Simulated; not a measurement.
# Optical response of AgInTe₂

AgInTe₂ (space group I4̄2d, No. 122), a = 6.467 Å and c = 12.633 Å. The run used PBE, for independent particles, on a mesh of 6 × 6 × 6 k-points with the bands interpolated in between, with Gaussian lines of 0.17 eV full width.

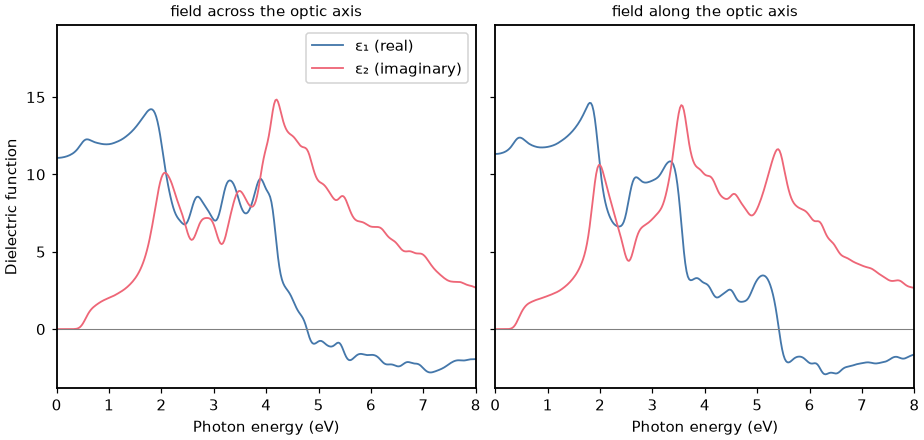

With the ions held still, the dielectric constant at zero frequency is 11.07 with the field across the optic axis; its root, 3.33, is the refractive index between the lattice vibrations and the gap. ε₂ is largest at 4.2 eV, where it reaches 14.8, with further clear peaks at 2.1, 2.9 and 3.5 eV. ε₁ turns negative at 4.8 eV. With the field along the optic axis, ε₁ starts from 11.32 (an index of 3.36). ε₂ is largest at 3.5 eV, where it reaches 14.5, with further clear peaks at 2.0 and 5.4 eV. ε₁ turns negative at 5.4 eV. The smallest vertical gap is 0.42 eV.

Excitons are missing, so measured absorption is stronger near its onset. Local fields are left out too. Two errors of the gap work against each other: PBE as a rule makes it too small, and leaving out spin–orbit coupling, which is sizeable for Te and In, as a rule makes it too large.

Unless a measurement is named, the values are calculated.

The run (SCF, optical response and bands, PBE, InAgTe2, 8 atoms, k-mesh 5×5×5, cutoff 420 eV, dense mesh 6×6×6) took 3.4 min on 4 threads of Arm Neoverse V2, shared host.
